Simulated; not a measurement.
# C₃H₁₀Si₂: one molecule under many settings

Aim: run C₃H₁₀Si₂ under a spread of inputs, and see what each costs and gives.

Method: the settings change from run to run; program: unnamed code, Gaussian basis.

## (1) The geometry

An earlier PBE0-D4 in a triple-zeta def2 set relaxation fixed the geometry.

SMILES `[SiH3]C1C[SiH2]C1`, 15 atoms, charge 0, spin multiplicity 1.

Atoms are counted from 1 here; the program's logs count them from 0.

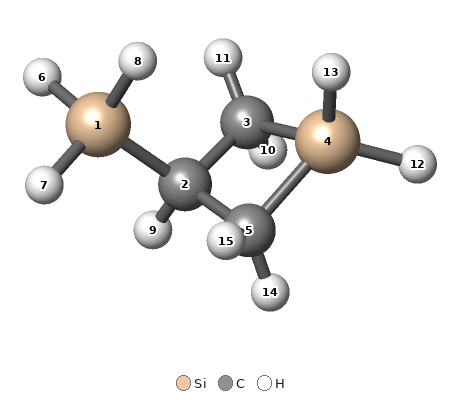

The structure; silicon light orange, carbon grey, hydrogen white; atoms are numbered from 1 in the order of the file.

## (2) wB97X-V/pcseg-2

Set apart from the defaults: unrestricted orbitals, atoms shaken by 0.15 Å, density fitting with def2-universal-jkfit.

Input file in.yaml:

```yaml
crystal:
  periodic: [false, false, false]
  atoms:
    - {symbol: Si, position_ang: [-0.982181, 1.435356, 0.592449]}
    - {symbol: C, position_ang: [0.343250, 0.661054, -0.481320]}
    - {symbol: C, position_ang: [1.490534, 0.199035, 0.311698]}
    - {symbol: Si, position_ang: [0.697488, -1.798634, -0.041245]}
    - {symbol: C, position_ang: [-0.387544, -0.777177, -1.325612]}
    - {symbol: H, position_ang: [-0.879785, 2.368953, 1.591466]}
    - {symbol: H, position_ang: [-2.358095, 1.862801, -0.418598]}
    - {symbol: H, position_ang: [-1.793036, 0.588273, 1.519554]}
    - {symbol: H, position_ang: [0.405407, 1.506212, -0.635246]}
    - {symbol: H, position_ang: [2.307993, 0.151460, 0.171774]}
    - {symbol: H, position_ang: [1.251681, 0.438100, 1.571672]}
    - {symbol: H, position_ang: [1.631889, -2.630708, -0.297232]}
    - {symbol: H, position_ang: [-0.191798, -2.181602, 0.939023]}
    - {symbol: H, position_ang: [0.228447, -0.723292, -2.343339]}
    - {symbol: H, position_ang: [-1.258448, -0.351078, -1.150806]}
basis:
  gaussian: {orbitals: pcseg-2, fitting: {mean_field: def2-universal-jkfit}}
magnetization: {spin_polarized: true, initial_magnetization: 0}
hamiltonian: {xc: {name: wB97X-V}}
```

Run with:

```sh
> dft run in.yaml --threads 4 --pin off --events-out ev --progress --plain --max-ram 10444MiB
```

What it wrote:

```text
Functional definition: wB97X-V
  name "wB97X-V"
  cite "Mardirossian & Head-Gordon, Phys. Chem. Chem. Phys. 16, 9904 (2014) doi:10.1039/C3CP54374A"
  cite "Becke, J. Chem. Phys. 107, 8554 (1997) doi:10.1063/1.475007"
  cite "Vydrov & Van Voorhis, J. Chem. Phys. 133, 244103 (2010) doi:10.1063/1.3521275"
  parameter omega = 0.3/bohr
  parameter cx = 0.167
  parameter cx1 = 0.603
  parameter cx2 = 1.194
  parameter css0 = 0.556
  parameter css1 = -0.257
  parameter cos0 = 1.219
  parameter cos1 = -1.850
  parameter b = 6.0
  parameter c = 0.01
  exchange = spin_sum(e_x_unif_sr(omega)*poly(b97_u_x, 1 - cx, cx1, cx2)) + cx*exact_x_sr(omega) + exact_x_lr(omega)
  correlation = spin_sum(e_c_pw_same_spin*poly(b97_u_same, css0, css1))
      + integral(e_c_pw_opposite_spin*poly(b97_u_opposite, cos0, cos1)) + vv10(b, c)
661 factors; integrals over basis functions are off by at most 1.3e0 eV
661 factors; integrals over basis functions are off by at most 1.5e-6 eV
mean field evaluation 1: about -19010.5073 eV, gradient 3.9e1 eV
mean field evaluation 2: about -19011.3304 eV, gradient 3.6e1 eV
mean field evaluation 4: about -19017.8807 eV, gradient 1.9e0 eV
mean field evaluation 8: about -19017.9017 eV, gradient 6.7e-2 eV
mean field evaluation 16: about -19017.9017 eV, gradient 7.7e-5 eV
mean field -19017.90172779 eV, -698.8949976996 hartree, gradient 7.7e-5 eV, S^2 0.000000; 0 other end points of the search recorded, 0 dependent functions left out
reference -19017.90172464 eV, -698.8949975836 hartree; 28, 28 occupied and 270, 270 virtual orbitals, 661 factors
Total energy: -19017.90172464 eV, -698.8949975836 hartree
```

It took 11 s on 4 threads of Intel Xeon Platinum 8488C, shared host; peak memory 1.3 GiB.

⟨S²⟩ 0.000.

## (3) r2SCAN50/def2-mTZVPP

This run has D3(BJ) dispersion, the search for lower states set to light.

Input file in.yaml:

```yaml
crystal:
  periodic: [false, false, false]
  atoms:
    - {symbol: Si, position_ang: [-1.218526, 1.362097, 0.637959]}
    - {symbol: C, position_ang: [0.164909, 0.631553, -0.398859]}
    - {symbol: C, position_ang: [1.305944, 0.023315, 0.482987]}
    - {symbol: Si, position_ang: [0.603222, -1.675246, 0.065582]}
    - {symbol: C, position_ang: [-0.303237, -0.623146, -1.208950]}
    - {symbol: H, position_ang: [-0.713686, 2.495874, 1.459846]}
    - {symbol: H, position_ang: [-2.325403, 1.844379, -0.232669]}
    - {symbol: H, position_ang: [-1.761022, 0.321098, 1.555231]}
    - {symbol: H, position_ang: [0.529695, 1.431932, -1.051607]}
    - {symbol: H, position_ang: [2.289759, 0.185284, 0.035730]}
    - {symbol: H, position_ang: [1.350287, 0.358635, 1.520412]}
    - {symbol: H, position_ang: [1.533017, -2.737135, -0.412758]}
    - {symbol: H, position_ang: [-0.267265, -2.265465, 1.118633]}
    - {symbol: H, position_ang: [0.169820, -0.666353, -2.193076]}
    - {symbol: H, position_ang: [-1.379315, -0.737522, -1.349159]}
basis:
  gaussian: {orbitals: def2-mTZVPP}
hamiltonian: {xc: {name: r2SCAN50}, dispersion: d3bj}
scf: {lower_state_search: light}
output: {forces: true}
```

Launched as before.

What it wrote, cut to the lines that bear on the results:

```text
Warning: the engine holds no damping parameters fitted to this dispersion correction and functional, so the run takes those fitted to r2scan50 beside the three-body term, which d3bj leaves out (hamiltonian.dispersion, under Limitations)
Functional definition: r2SCAN50
  name "r2SCAN50"
  cite "Bursch, Neugebauer, Ehlert & Grimme, J. Chem. Phys. 156, 134105 (2022) doi:10.1063/5.0086040"
  cite "Furness, Kaplan, Ning, Perdew & Sun, J. Phys. Chem. Lett. 11, 8208 (2020) doi:10.1021/acs.jpclett.0c02405"
  cite "Furness, Kaplan, Ning, Perdew & Sun, J. Phys. Chem. Lett. 11, 9248 (2020) doi:10.1021/acs.jpclett.0c03077"
  parent r2scan
[...]
1517 factors; integrals over basis functions are off by at most 1.3e-3 eV
[...]
mean field -19025.69798333 eV, -699.1815048062 hartree, gradient 3.2e-5 eV, S^2 0.000000; 0 other end points of the search recorded, 0 dependent functions left out
[...]
reference -19025.69799215 eV, -699.1815051304 hartree; 28, 28 occupied and 133, 133 virtual orbitals, 1517 factors
[...]
Atom 4 at    -0.303237    -0.623146    -1.208950 Å, force     0.002449     0.011055    -0.056596 eV/Å
Atom 5 at    -0.713686     2.495874     1.459846 Å, force    -0.074550    -0.176354    -0.129049 eV/Å
Atom 6 at    -2.325403     1.844379    -0.232669 Å, force     0.173189    -0.075007     0.132111 eV/Å
Atom 7 at    -1.761022     0.321098     1.555231 Å, force     0.086568     0.150796    -0.140513 eV/Å
Atom 8 at     0.529695     1.431932    -1.051607 Å, force    -0.073458    -0.220346     0.154026 eV/Å
Atom 9 at     2.289759     0.185284     0.035730 Å, force    -0.253265    -0.027226     0.101219 eV/Å
Atom 10 at     1.350287     0.358635     1.520412 Å, force    -0.024447    -0.079192    -0.260885 eV/Å
Atom 11 at     1.533017    -2.737135    -0.412758 Å, force    -0.143292     0.172734     0.069884 eV/Å
Atom 12 at    -0.267265    -2.265465     1.118633 Å, force     0.133318     0.098032    -0.163607 eV/Å
Atom 13 at     0.169820    -0.666353    -2.193076 Å, force    -0.113840     0.029654     0.247732 eV/Å
Atom 14 at    -1.379315    -0.737522    -1.349159 Å, force     0.267880     0.036305     0.045023 eV/Å
Dipole moment:     0.125888     0.011652    -0.124067 e Å
```

Wall time 3.2 s (4 threads of Intel Xeon Platinum 8488C, shared host).

Largest force 0.279 eV/Å, dipole 0.85 D.

## (4) revPBE/6-31G*

This run has atoms shaken by 0.15 Å, a grid of angular degree 11, D4 dispersion.

Input file in.yaml:

```yaml
crystal:
  periodic: [false, false, false]
  atoms:
    - {symbol: Si, position_ang: [-1.272583, 1.398641, 0.370842]}
    - {symbol: C, position_ang: [0.096008, 0.530417, -0.382463]}
    - {symbol: C, position_ang: [1.052234, -0.041751, 0.308804]}
    - {symbol: Si, position_ang: [0.845333, -1.654505, -0.086539]}
    - {symbol: C, position_ang: [0.044707, -0.471630, -1.368617]}
    - {symbol: H, position_ang: [-0.753368, 2.183919, 1.718372]}
    - {symbol: H, position_ang: [-2.201624, 2.119648, 0.094345]}
    - {symbol: H, position_ang: [-1.536740, 0.171186, 1.677122]}
    - {symbol: H, position_ang: [0.560109, 1.102978, -1.077418]}
    - {symbol: H, position_ang: [2.277396, 0.103257, -0.126634]}
    - {symbol: H, position_ang: [1.063820, 0.464565, 1.400367]}
    - {symbol: H, position_ang: [1.533904, -2.724637, -0.467471]}
    - {symbol: H, position_ang: [-0.422184, -2.352382, 1.195768]}
    - {symbol: H, position_ang: [-0.113373, -0.639747, -2.183345]}
    - {symbol: H, position_ang: [-1.491729, -0.594204, -1.340388]}
basis:
  gaussian: {orbitals: "6-31G*", final_grid: {core_spheres: 5, valence_spheres: 4, degree: 11}}
hamiltonian: {xc: {name: revPBE}, dispersion: d4}
output: {forces: true}
```

Same command.

What it wrote, cut to the lines that bear on the results:

```text
Functional definition: revPBE
  name "revPBE"
  cite "Zhang & Yang, Phys. Rev. Lett. 80, 890 (1998) doi:10.1103/PhysRevLett.80.890"
  cite "Perdew, Burke & Ernzerhof, Phys. Rev. Lett. 77, 3865 (1996) doi:10.1103/PhysRevLett.77.3865"
[...]
1353 factors; their error is unknown
[...]
mean field -19010.35078038 eV, -698.6175055006 hartree, gradient 4.7e-5 eV, S^2 0.000000; 0 other end points of the search recorded, 0 dependent functions left out
[...]
reference -19010.35081575 eV, -698.6175068001 hartree; 28, 28 occupied and 75, 75 virtual orbitals, 1353 factors
Total energy: -19011.74041218 eV, -698.6685735270 hartree
Atom 0 at    -1.272583     1.398641     0.370842 Å, force     6.522035    -5.869619     8.490432 eV/Å
Atom 1 at     0.096008     0.530417    -0.382463 Å, force    -4.092629     5.303310    -5.629740 eV/Å
[...]
Atom 5 at    -0.753368     2.183919     1.718372 Å, force     0.145811    -0.065577    -1.500637 eV/Å
Atom 6 at    -2.201624     2.119648     0.094345 Å, force    -7.599715     5.375370    -3.418647 eV/Å
Atom 7 at    -1.536740     0.171186     1.677122 Å, force    -0.501500     0.813082    -1.677152 eV/Å
Atom 8 at     0.560109     1.102978    -1.077418 Å, force     1.892487     4.597960    -1.722687 eV/Å
Atom 9 at     2.277396     0.103257    -0.126634 Å, force    -2.707912     0.345780     0.899732 eV/Å
Atom 10 at     1.063820     0.464565     1.400367 Å, force     0.859729    -1.482382    -1.517783 eV/Å
Atom 11 at     1.533904    -2.724637    -0.467471 Å, force     2.918019    -3.130090    -1.108898 eV/Å
Atom 12 at    -0.422184    -2.352382     1.195768 Å, force     1.714009     0.708034    -1.879324 eV/Å
Atom 13 at    -0.113373    -0.639747    -2.183345 Å, force    -1.863804    -1.641615   -18.334840 eV/Å
Atom 14 at    -1.491729    -0.594204    -1.340388 Å, force     2.099985    -1.081691    -0.057223 eV/Å
Dipole moment:     0.379914     0.269389    -0.577817 e Å
```

Wall time 0.6 s (4 threads of Intel Xeon Platinum 8488C, shared host).

Largest force 18.502 eV/Å, dipole 3.56 D.

## (5) wB97X/aug-cc-pVDZ

This run has charge -1, multiplicity 2, finite nuclei, high accuracy.

Input file in.yaml:

```yaml
crystal:
  periodic: [false, false, false]
  atoms:
    - {symbol: Si, position_ang: [-1.218526, 1.362097, 0.637959]}
    - {symbol: C, position_ang: [0.164909, 0.631553, -0.398859]}
    - {symbol: C, position_ang: [1.305944, 0.023315, 0.482987]}
    - {symbol: Si, position_ang: [0.603222, -1.675246, 0.065582]}
    - {symbol: C, position_ang: [-0.303237, -0.623146, -1.208950]}
    - {symbol: H, position_ang: [-0.713686, 2.495874, 1.459846]}
    - {symbol: H, position_ang: [-2.325403, 1.844379, -0.232669]}
    - {symbol: H, position_ang: [-1.761022, 0.321098, 1.555231]}
    - {symbol: H, position_ang: [0.529695, 1.431932, -1.051607]}
    - {symbol: H, position_ang: [2.289759, 0.185284, 0.035730]}
    - {symbol: H, position_ang: [1.350287, 0.358635, 1.520412]}
    - {symbol: H, position_ang: [1.533017, -2.737135, -0.412758]}
    - {symbol: H, position_ang: [-0.267265, -2.265465, 1.118633]}
    - {symbol: H, position_ang: [0.169820, -0.666353, -2.193076]}
    - {symbol: H, position_ang: [-1.379315, -0.737522, -1.349159]}
basis:
  gaussian: {orbitals: aug-cc-pVDZ, nuclear_model: gaussian}
total_charge: -1
magnetization: {spin_polarized: true, initial_magnetization: 1}
hamiltonian: {xc: {name: wB97X}}
accuracy: high
```

The command is unchanged.

What it wrote, cut to the lines that bear on the results:

```text
Functional definition: wB97X
  name "wB97X"
  cite "Chai & Head-Gordon, J. Chem. Phys. 128, 084106 (2008) doi:10.1063/1.2834918"
  cite "Becke, J. Chem. Phys. 107, 8554 (1997) doi:10.1063/1.475007"
[...]
  # The coefficients of nought are those of the uniform gas.
[...]
      + exact_x_lr(omega)
[...]
      + integral(e_c_pw_opposite_spin*poly(b97_u_opposite, 1, cos1, cos2, cos3, cos4))
4188 factors; integrals over basis functions are off by at most 3.8e-9 eV
830 factors; integrals over basis functions are off by at most 2.4e-9 eV
[...]
mean field -19026.90883864 eV, -699.2260029182 hartree, gradient 6.1e-8 eV, S^2 0.750546; 6 other end points of the search recorded, 0 dependent functions left out
reference -19026.90885868 eV, -699.2260036545 hartree; 29, 28 occupied and 184, 185 virtual orbitals, 4188 factors
Total energy: -19026.90885868 eV, -699.2260036545 hartree
```

Wall time 3.9 min (4 threads of Intel Xeon Platinum 8488C, shared host); peak memory 3.2 GiB.

⟨S²⟩ 0.751.

(Part 1 of 2 ends here.)
